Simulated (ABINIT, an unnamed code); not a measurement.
## A GW chain in ABINIT: CaH2O2 (C2)

Wanted: ground state, empty states, screening and self-energy for CaH2O2 (C2).

Calculated with ABINIT 10.8.3; LDA and many-body steps on it, plane waves.

### Step 1. Starting point

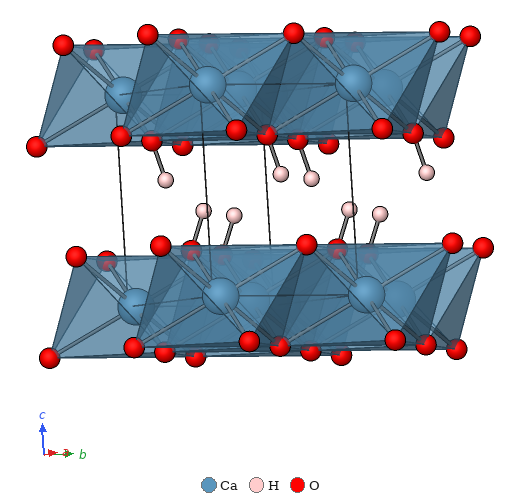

The cell as given, slightly off an axis (calcium blue, hydrogen pink, oxygen red). 1×2×1 cells are drawn. This picture shows the conventional cell, with its axes. Some periodic images of atoms are drawn too.

The cell and positions are those that the Materials Project relaxed with its own functionals (PBE, PBE+U or r2SCAN), kept fixed.

### Step 2. Ground state

This step: ABINIT 10.8.3; DFT, LDA, plane waves, norm-conserving pseudopotentials.

The ground-state density comes first.

run.abi

```
acell 3*1.0 Angstrom
rprim 
  3.158491000000 -1.795717000000 0.000000000000
  3.158491000000 1.795717000000 -0.000000000000
  -0.632559000000 -0.000000000000 4.971124000000
ntypat 3
znucl 20 1 8
natom 5
typat 1 2 2 3 3
xred 
  0.945035000000 0.054965000000 0.000000000000
  0.146910000000 0.430865000000 0.583473000000
  0.569135000000 0.853090000000 0.416527000000
  0.254064000000 0.361237000000 0.769702000000
  0.638763000000 0.745936000000 0.230298000000
pp_dirpath "pseudos"
pseudos "Ca.upf, H.upf, O.upf"
ecut 36
ngkpt 6 6 4
nshiftk 1
shiftk 0 0 0
kptopt 1
chksymbreak 0
nband 18
occopt 1
tolvrs 1e-10
nstep 60
prtwf 0
optforces 0
optstress 0
indata_prefix "in"
outdata_prefix "out"
tmpdata_prefix "tmp"
```

Run with:

```sh
> OMP_NUM_THREADS=1 mpirun -n 4 abinit run.abi > log
```

Numbers of over 12 decimals in the logs are rounded to 6 here.

The program printed:

```text
.Version 10.8.3 of ABINIT. v10.8.2 released Aug 2026.

 Symmetries : space group C2 (#  5); Bravais mC (1-face-center monocl.)
================================================================================
 Values of the parameters that define the memory need of the present run
     intxc =       0    ionmov =       0      iscf =       7    lmnmax =       6
     lnmax =       6     mgfft =      54  mpssoang =       3    mqgrid =    3001
     natom =       5  nloc_mem =       1    nspden =       1   nspinor =       1
    nsppol =       1      nsym =       2    n1xccc =    2501    ntypat =       3
    occopt =       1   xclevel =       1
-    mband =          18        mffmem =           1         mkmem =          12
       mpw =        3946          nfft =       86400          nkpt =          47
================================================================================
  Rough estimation (10% accuracy) of disk space for files :
================================================================================

--------------------------------------------------------------------------------
------------- Echo of variables that govern the present computation ------------
--------------------------------------------------------------------------------
 -outvars: echo values of preprocessed input variables --------
            acell      1.8897261259E+00  1.8897261259E+00  1.8897261259E+00 Bohr

      chksymbreak           0
             ecut      3.60000000E+01 Hartree
-          fftalg         312

              ixc       -1012
              kpt      0.00000000E+00  0.00000000E+00  0.00000000E+00
                       1.66666667E-01  0.00000000E+00  0.00000000E+00
                       3.33333333E-01  0.00000000E+00  0.00000000E+00
                       5.00000000E-01  0.00000000E+00  0.00000000E+00
                       1.66666667E-01  1.66666667E-01  0.00000000E+00
                       3.33333333E-01  1.66666667E-01  0.00000000E+00
                       5.00000000E-01  1.66666667E-01  0.00000000E+00
                      -3.33333333E-01  1.66666667E-01  0.00000000E+00
                      -1.66666667E-01  1.66666667E-01  0.00000000E+00
   [... 36 further rows ...]
                      -3.33333333E-01  3.33333333E-01  5.00000000E-01
                       5.00000000E-01  5.00000000E-01  5.00000000E-01
         kptrlatt        6    0    0      0    6    0      0    0    4
          kptrlen      3.78792420E+01
P           mkmem          12
            natom           5
            nband          18
            ngfft          40      40      54
             nkpt          47
            nstep          60
             nsym           2
           ntypat           3
              occ      2.000000  2.000000  2.000000  2.000000  2.000000  2.000000
                       2.000000  2.000000  2.000000  2.000000  2.000000  2.000000
                       0.000000  0.000000  0.000000  0.000000  0.000000  0.000000
        optforces           0
        optstress           0
            prtwf           0
            rprim      3.1584910000E+00 -1.7957170000E+00  0.0000000000E+00
[...]
spgroup           5

           tolvrs      1.00000000E-10

             xred      9.4503500000E-01  5.4965000000E-02  0.0000000000E+00
[...]
znucl       20.00000    1.00000    8.00000

================================================================================

 chkinp: Checking input parameters for consistency.

================================================================================
== DATASET  1 ==================================================================
-   mpi_nproc: 4, omp_nthreads: 1 (-1 if OMP is not activated)

--- !DatasetInfo
iteration_state: {dtset: 1, }
dimensions: {natom: 5, nkpt: 47, mband: 18, nsppol: 1, nspinor: 1, nspden: 1, mpw: 3946, }
cutoff_energies: {ecut:  36.0, pawecutdg:  -1.0, }
electrons: {nelect:   2.40000000E+01, charge:   0.00000000E+00, occopt:   1.00000000E+00, tsmear:   1.00000000E-02, }

 Real(R)+Recip(G) space primitive vectors, cartesian coordinates (Bohr,Bohr^-1):
 R(1)=  5.9686830 -3.3934133  0.0000000  G(1)=  0.0837706 -0.1473443  0.0106595
 R(2)=  5.9686830  3.3934133  0.0000000  G(2)=  0.0837706  0.1473443  0.0106595
 R(3)= -1.1953633  0.0000000  9.3940629  G(3)=  0.0000000  0.0000000  0.1064502
 Unit cell volume ucvol=  3.8053861E+02 bohr^3
 Angles (23,13,12)=  9.62999696E+01  9.62999696E+01  5.92396100E+01 degrees

 getcut: wavevector=  0.0000  0.0000  0.0000  ngfft=  40  40  54
         ecut(hartree)=     36.000   => boxcut(ratio)=   2.11131

--- Pseudopotential description ------------------------------------------------
- Ca Generated using ONCVPSP code by D. R. Hamann
- 20.00000  10.00000  180309                  znucl, zion, pspdat
12 -1012 2 -1 1724                            pspcod,pspxc,lmax,lloc,mmax
     nproj     2     2     2
  pspatm : epsatm=   12.51424511
         --- l  ekb(1:nproj) -->
[...]
pspatm: atomic psp has been read  and splines computed

- H Generated using ONCVPSP code by D. R. Hamann
-  1.00000   1.00000  180309                  znucl, zion, pspdat
12 -1012 1 -1 1180                            pspcod,pspxc,lmax,lloc,mmax
     nproj     2     1     0
  pspatm : epsatm=    0.35439867
         --- l  ekb(1:nproj) -->
[...]
1   -0.275071
 pspatm: atomic psp has been read  and splines computed

- O Generated using ONCVPSP code by D. R. Hamann
-  8.00000   6.00000  201201                  znucl, zion, pspdat
12 -1012 2 -1 926                             pspcod,pspxc,lmax,lloc,mmax
     nproj     2     2     1
  pspatm : epsatm=    6.27558587
         --- l  ekb(1:nproj) -->
[...]
2   -1.033686
 pspatm: atomic psp has been read  and splines computed

   6.18581140E+02                                ecore*ucvol(ha*bohr**3)
--------------------------------------------------------------------------------

_setup2: Arith. and geom. avg. npw (full set) are    3926.285    3926.276

================================================================================

--- !BeginCycle
iteration_state: {dtset: 1, }
solver: {iscf: 7, nstep: 60, nline: 4, wfoptalg: 0, }
tolerances: {tolvrs: 1.00E-10, }

     iter   Etot(hartree)      deltaE(h)  residm     vres2
 ETOT  1  -72.742846299484    -7.274E+01 7.476E-02 1.158E+03
 ETOT  2  -72.621917195698     1.209E-01 3.686E-02 1.295E+03
 ETOT  3  -73.022333665196    -4.004E-01 7.843E-03 4.501E+01
 ETOT  4  -73.030140407402    -7.807E-03 4.560E-03 1.147E+00
 ETOT  5  -73.030183565642    -4.316E-05 1.364E-03 1.086E-01
 ETOT  6  -73.030206612377    -2.305E-05 2.138E-03 4.059E-03
 ETOT  7  -73.030206839266    -2.269E-07 1.121E-03 1.548E-04
 ETOT  8  -73.030206861114    -2.185E-08 2.193E-03 9.378E-06
 ETOT  9  -73.030206862195    -1.080E-09 1.164E-03 2.351E-06
 ETOT 10  -73.030206862583    -3.879E-10 1.479E-03 8.101E-08
 ETOT 11  -73.030206862605    -2.260E-11 7.634E-04 1.304E-09
 ETOT 12  -73.030206862604     9.095E-13 7.390E-04 8.881E-11

 At SCF step   12       vres2   =  8.88E-11 < tolvrs=  1.00E-10 =>converged.

--- !ResultsGS
iteration_state: {dtset: 1, }
comment   : Summary of ground state results
lattice_vectors:
- [  5.9686830,  -3.3934133,   0.0000000, ]
- [  5.9686830,   3.3934133,  -0.0000000, ]
- [ -1.1953633,  -0.0000000,   9.3940629, ]
lattice_lengths: [   6.86589,    6.86589,    9.46981, ]
lattice_angles: [ 96.300,  96.300,  59.240, ] # degrees, (23, 13, 12)
lattice_volume:   3.8053861E+02
convergence: {deltae:  9.095E-13, res2:  8.881E-11, residm:  7.390E-04, diffor:  0.000E+00, }
etotal    :  -7.30302069E+01
entropy   :   0.00000000E+00
fermie    :   1.58557734E-02
cartesian_stress_tensor: null
pressure_GPa: null
xred      :
- [  9.4504E-01,   5.4965E-02,   0.0000E+00, Ca]
- [  1.4691E-01,   4.3087E-01,   5.8347E-01,  H]
- [  5.6914E-01,   8.5309E-01,   4.1653E-01,  H]
- [  2.5406E-01,   3.6124E-01,   7.6970E-01,  O]
- [  6.3876E-01,   7.4594E-01,   2.3030E-01,  O]
cartesian_forces: null
force_length_stats: {min: null, max: null, mean: null, }

 Integrated electronic density in atomic spheres:
 ------------------------------------------------
 Atom  Sphere_radius  Integrated_density
[...]
================================================================================

 ----iterations are completed or convergence reached----

 Mean square residual over all n,k,spin=   59.455E-07; max=  73.900E-05
 reduced coordinates (array xred) for    5 atoms
       0.945035000000      0.054965000000      0.000000000000
       0.146910000000      0.430865000000      0.583473000000
       0.569135000000      0.853090000000      0.416527000000
       0.254064000000      0.361237000000      0.769702000000
       0.638763000000      0.745936000000      0.230298000000
 rms dE/dt=  0.0000E+00; max dE/dt=  0.0000E+00; dE/dt below (all hartree)
    1       0.000000000000      0.000000000000      0.000000000000
    2       0.000000000000      0.000000000000      0.000000000000
    3       0.000000000000      0.000000000000      0.000000000000
    4       0.000000000000      0.000000000000      0.000000000000
    5       0.000000000000      0.000000000000      0.000000000000

 cartesian coordinates (angstrom) at end:
    1      3.158491    -1.598314     0.000000
    2      1.455816     0.509903     2.900517
    3      4.228607     0.509903     2.070607
    4      1.456541     0.192452     3.826284
    5      4.227882     0.192452     1.144840
 length scales=  1.889726125908  1.889726125908  1.889726125908 bohr
              =  1.000000000000  1.000000000000  1.000000000000 angstroms
 prteigrs : about to open file out_EIG
 Fermi (or HOMO) energy (hartree) =   0.01586   Average Vxc (hartree)=  -0.34946
 Eigenvalues (hartree) for nkpt=  47  k points:
 kpt#   1, nband= 18, wtk=  0.00694, kpt=  0.0000  0.0000  0.0000 (reduced coord)
  -1.33268   -0.66068   -0.63972   -0.63966   -0.60512   -0.56371   -0.17938   -0.10903
  -0.01962   -0.01821    0.01305    0.01387    0.16039    0.29081    0.29932    0.30308
   0.32950    0.36482
 prteigrs : prtvol=0 or 1, do not print more k-points.

--- !EnergyTerms
iteration_state     : {dtset: 1, }
comment             : Components of total free energy in Hartree
kinetic             :  3.65696638772858E+01
hartree             :  2.11990535102552E+01
xc                  : -1.62474773815717E+01
Ewald energy        : -4.48225895556403E+01
psp_core            :  1.62554105646061E+00
local_psp           : -6.89188634889338E+01
non_local_psp       : -2.43553488045999E+00
total_energy        : -7.30302068626042E+01
total_energy_eV     : -1.98725316656221E+03
band_energy         : -9.57937874536973E+00

== END DATASET(S) ==============================================================
================================================================================

 -outvars: echo values of variables after computation  --------
           etotal     -7.3030206863E+01
            nband          18
             nkpt          47
          spgroup           5
 [... the other variables as echoed above ...]

 Calculation completed.
```

Wall time 24 s (4 MPI ranks of Intel Xeon 6975P-C (Granite Rapids), shared host); peak memory 0.4 GiB; 95 s of CPU time.

This step gave:

```yaml
total_energy: -1987.2532 eV
gap: 3.933 eV
k_of_the_valence_top: 0, 0, 0.5
k_of_the_conduction_bottom: 0, 0, 0
least_direct_gap: 3.987 eV
```

The gap is indirect, with the least direct gap 0.05 eV higher.

[end of part 1 of 3]

[Paths, hosts, dates, memory and timing lines, banners, echoed tables and standing remarks are left out of the program output.]

[Logs are printed without paths, hosts, clocks, repeated set-up lines and the standing remarks that a program may print on its own settings, such as how far it seeks lower states.]

[Runs of the session that timed out or met a known fault of the program may be left out.]

[Hosts, paths, dates, database ids (printed as entryN), source tags and the programs' standing remarks are cut or masked in the printed files.]

[G0W0 gaps are taken among the corrected bands and points alone; a level outside them can change the order at an edge.]

[Where the unnamed code stands beside ABINIT at settings called matched, ABINIT's density can come from a denser mesh and the files from another edition; pairs whose starting gaps differed by over 0.03 eV were left out, so agreement reads better than it is.]
